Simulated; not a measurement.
# BaFeO3: parallel and opposed starts, part 2 of 2

Aim: find out whether BaFeO3 carries moments, and which collinear order costs least.

Plane-wave spin-polarised DFT; first run at PBEsol with U = 4.5 eV on Fe d; each input names its own settings.

So far, largest site moment (μB): step 2 (start 1: ferro +) 3.64; step 3 (order 2, typed as antiferro q=(0,1/2,1/2) +−) 3.62.

The database entry behind the starting cell differs from later determinations by our own check (an axis about 1.3 % long against later determinations), so it need not match the best structure at ambient conditions.

### 4. Start 3: antiferro q=(1/2,1/2,1/2) +−

Level of this step: PBEsol with U = 4.5 eV on Fe d; plane-wave spin-polarised DFT, collinear, default PAW files, self-consistent single point.

The density is converged from the given moments; the state reached depends on that start.

The shells start from the occupation matrices of the lowest run so far, in the hope that the orders share one orbital state.

The cell is doubled to 10 atoms to hold this order.

This run holds the same structure in another cell (a 4.020 → 8.040 Å, b 8.040 → 5.685 Å, α 45.0 → 60.0°, β 90.0 → 45.0°, γ 90.0 → 45.0°).

Input file input.yaml:

```yaml
crystal:
  lattice:
    - [8.04, 0.0, 0.0]
    - [4.02, 4.02, 0.0]
    - [4.02, 0.0, 4.02]
  atoms:
    - { symbol: Ba, position: [0.0, 0.0, 0.0] }
    - { symbol: Ba, position: [0.5, 0.0, 0.0] }
    - { symbol: Fe, position: [0.75, 0.5, 0.5], spin: 4.0 }
    - { symbol: Fe, position: [0.25, 0.5, 0.5], spin: -4.0 }
    - { symbol: O, position: [0.0, 0.5, 0.0] }
    - { symbol: O, position: [0.5, 0.5, 0.0] }
    - { symbol: O, position: [0.5, 0.5, 0.5] }
    - { symbol: O, position: [0.0, 0.5, 0.5] }
    - { symbol: O, position: [0.0, 0.0, 0.5] }
    - { symbol: O, position: [0.5, 0.0, 0.5] }
magnetization:
  spin_polarized: true
kpoints:
  mp_grid: { grid: [4, 8, 8] }
hamiltonian:
  xc: pbesol
  hubbard:
    occupation_matrices:
      a1_more:
        matrix:
          - [0.9203, 0.0, 0.0, 0.0, 0.0]
          - [0.0, 0.9976, 0.0, 0.0, 0.0]
          - [0.0, 0.0, 0.9976, 0.0, 0.0]
          - [0.0, 0.0, 0.0, 0.9203, 0.0]
          - [0.0, 0.0, 0.0, 0.0, 0.9976]
      a1_less:
        matrix:
          - [0.2691, 0.0, 0.0, 0.0, 0.0]
          - [0.0, 0.1609, 0.0, 0.0, 0.0]
          - [0.0, 0.0, 0.1609, 0.0, 0.0]
          - [0.0, 0.0, 0.0, 0.2691, 0.0]
          - [0.0, 0.0, 0.0, 0.0, 0.1609]
    sites:
      - { site: 2, l: d, u_eff: 4.5, starting_ns: [{ spin: up, occupation_matrix: a1_more }, { spin: down, occupation_matrix: a1_less }] }
      - { site: 3, l: d, u_eff: 4.5, starting_ns: [{ spin: up, occupation_matrix: a1_less }, { spin: down, occupation_matrix: a1_more }] }
scf:
  occupations: { method: fermi_dirac, width: 0.1 }
  lower_state_search: "off"
checkpoint:
  write: ground.run
  compress: false
  write_wavefunctions: false
  write_every: 100000
```

Launch:

```sh
dft run input.yaml --threads 8 --pin off --max-ram 15360MiB --backend cpu --events-out ev --progress --plain --runs-dir out
```

Numbers of over 12 decimals in the logs are rounded to 6 here.

Log:

```text
[...]
Crystal: 10 atoms, lattice volume = 129.930 Å³
Basis set: ecut = 420 eV, 2637 PW (Γ)
Bands: 58, of which v1, the nominal top of the filled ones, is band 44 counted from 1 (43 counted from 0)
Symmetry: 48 space group operations
[...]
k-points: 19 of 256
[...]
Starting moments: Σ|m| = 8 μB on 2 of 10 sites
[...]
Free energy (F): -23986.798864 eV
[...]
Internal energy: -23986.578272 eV  (E = F + TS)
E sigma→0 (E₀):  -23986.688568 eV
Entropy (-TS):   -0.220591 eV (-22.059 meV/atom)
Fermi energy:    9.596007 eV
[...]
--- Specified on-site occupations, and those of the state reported ---
  electrons in the specified blocks: 11.7086 specified, 11.7731 found
[...]
Occupation matrices written to <dir>
[key lines of the parts left out:]
SCF converged after 17 iterations
Magnetization: 0.0000 μB (44.0000 up, 44.0000 down)
```

The job ended after 4.6 s (8 threads of Intel Xeon at 2.70GHz, shared host; peak memory 0.89 GiB).

Site moment by atom:

```
atom  site moment (μB)
 Ba1              0.00
 Ba2              0.00
 Fe3              3.65
 Fe4             -3.65
  O5              0.00
  O6              0.00
  O7              0.00
  O8              0.00
  O9              0.00
 O10              0.00
```

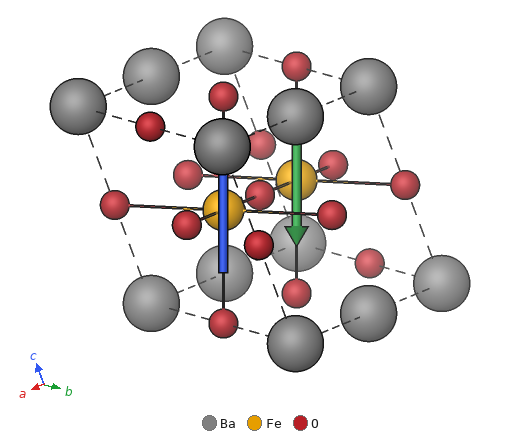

Site moment as arrows, the longest 3.65 μB. Up and down stand for the sign. Arrows give size and sign along the axis of quantisation, drawn up and down the page. The two directions have two colours. Some periodic images of atoms are drawn too.

The run ends antiferromagnetic, with moments up to 3.65 μB, 33.1 meV an atom above the first run in free energy.

### 5. Run 4 (antiferro q=(0,0,1/2) +−)

The density is converged from the given moments; the state reached depends on that start.

To compare like with like, the orbital state of the lowest run so far is carried over.

This order needs a doubled cell of 10 atoms.

This run holds the same structure in another cell (a 8.040 → 4.020 Å, b 5.685 → 4.020 Å, c 5.685 → 8.040 Å, α 60.0 → 90.0°, β 45.0 → 90.0°, γ 45.0 → 90.0°).

input.yaml, the sections that differ from step 4:

```yaml
crystal:
  lattice:
    - [4.02, 0.0, 0.0]
    - [0.0, 4.02, 0.0]
    - [0.0, 0.0, 8.04]
  atoms:
    - { symbol: Ba, position: [0.0, 0.0, 0.0] }
    - { symbol: Ba, position: [0.0, 0.0, 0.5] }
    - { symbol: Fe, position: [0.5, 0.5, 0.25], spin: 4.0 }
    - { symbol: Fe, position: [0.5, 0.5, 0.75], spin: -4.0 }
    - { symbol: O, position: [0.5, 0.5, 0.0] }
    - { symbol: O, position: [0.5, 0.5, 0.5] }
    - { symbol: O, position: [0.0, 0.5, 0.25] }
    - { symbol: O, position: [0.0, 0.5, 0.75] }
    - { symbol: O, position: [0.5, 0.0, 0.25] }
    - { symbol: O, position: [0.5, 0.0, 0.75] }
kpoints:
  mp_grid: { grid: [8, 8, 4] }
# magnetization, hamiltonian, scf, checkpoint: as in step 4
```

Log:

```text
[...]
Crystal: 10 atoms, lattice volume = 129.930 Å³
Basis set: ecut = 420 eV, 2547 PW (Γ)
Bands: 58, of which v1, the nominal top of the filled ones, is band 44 counted from 1 (43 counted from 0)
Symmetry: 16 space group operations
[...]
k-points: 45 of 256
[...]
Starting moments: Σ|m| = 8 μB on 2 of 10 sites
[...]
Free energy (F): -23987.016147 eV
[...]
Internal energy: -23986.863655 eV  (E = F + TS)
E sigma→0 (E₀):  -23986.939901 eV
Entropy (-TS):   -0.152492 eV (-15.249 meV/atom)
Fermi energy:    9.718069 eV
[...]
--- Specified on-site occupations, and those of the state reported ---
  electrons in the specified blocks: 11.7086 specified, 11.7416 found
[...]
Occupation matrices written to <dir>
[key lines of the parts left out:]
SCF converged after 17 iterations
Magnetization: 0.0000 μB (44.0000 up, 44.0000 down)
```

Wall time 9.4 s (8 threads); peak memory 1.1 GiB; 61 s of CPU time.

The run ends antiferromagnetic, with moments up to 3.62 μB, 11.3 meV an atom above the first run in free energy.

### 6. Energies of the orders

Lowest of the starts tried; no proof of the ground state. Ranking, by row:

```
                 typed order        final state  order kept  energy over the lowest (meV an atom)  energy (meV a magnetic atom)  largest moment (μB)  net moment (μB a cell)  atoms
                     ferro +      ferromagnetic         yes                                     0                             0                3.637                   4.208      5
    antiferro q=(0,0,1/2) +-  antiferromagnetic         yes                                 11.34                         56.67                3.617                       0     10
  antiferro q=(0,1/2,1/2) +-  antiferromagnetic         yes                                 19.84                         99.19                3.617                       0     10
antiferro q=(1/2,1/2,1/2) +-  antiferromagnetic         yes                                 33.06                         165.3                3.646                       0     10
```

### 7. Do the couplings give these energies?

Couplings from a run on the lowest state (constrained moments), for some of the shells:

```
 pair  distance (Å)  mean J (meV)  range within the shell (meV)
Fe–Fe          4.02          16.4                             0
Fe–Fe          5.69        -0.773                             0
Fe–Fe          6.96        0.0166                             0
Fe–Fe          8.04         0.229                             0
Fe–Fe          8.99       -0.0190                             0
```

With E = −Σ J e·e over ordered pairs, summed pair by pair out to 9.85 Å, the orders cost (meV a magnetic atom):

```
                 typed order  self-consistent  from the couplings
                     ferro +              0.0                 0.0
    antiferro q=(0,0,1/2) +-             56.7                53.7
  antiferro q=(0,1/2,1/2) +-             99.2               118.7
antiferro q=(1/2,1/2,1/2) +-            165.3               196.1
```

### 8. Results

- lowest state found: ferromagnetic (typed ferro +)
- largest site moment in that state: 3.64 μB
- net moment a cell in that state: 4.21 μB
- next state: antiferromagnetic, 56.7 meV a magnetic atom higher

In words: Of the runs that finished, the ferromagnetic state from the start «ferro +» lies lowest, with moments up to 3.64 μB, 57 meV a magnetic atom below the next, an antiferromagnetic state. The moments on Fe change by no more than 1 % between the orders, so they keep their size. The couplings rank the orders as the self-consistent runs do; the largest miss is 30.8 meV, on an order at 165 meV.

**Limits.** Only free energies at a smearing of 0.1 eV are compared; with states at the Fermi level the differences shift at zero width. Only the starts of this study were tried; further patterns, canted and longer-period orders are not in the ranking. The cell is a database entry; whether it is the phase that this substance takes at low temperature was not checked, so the results belong to this structure alone. This state has no gap, for one spin at least. Whether the real crystal is a metal was not checked: correlation or a distortion that this level or cell lacks can open a gap in such compounds, and a U can create order in a metal.

[Logs and program files are shortened in this print: banners, set-up blocks, solver, clock and traceback lines can be left out without a mark of their own.]

[Logs are printed without paths, hosts, clocks, repeated set-up lines and the standing remarks that a program may print on its own settings, such as how far it seeks lower states.]

[Hosts, paths, dates, database ids (printed as entryN), source tags and the programs' standing remarks are cut or masked in the printed files.]

[Where a cell is said to come from a database of computed structures, the database is the Materials Project.]
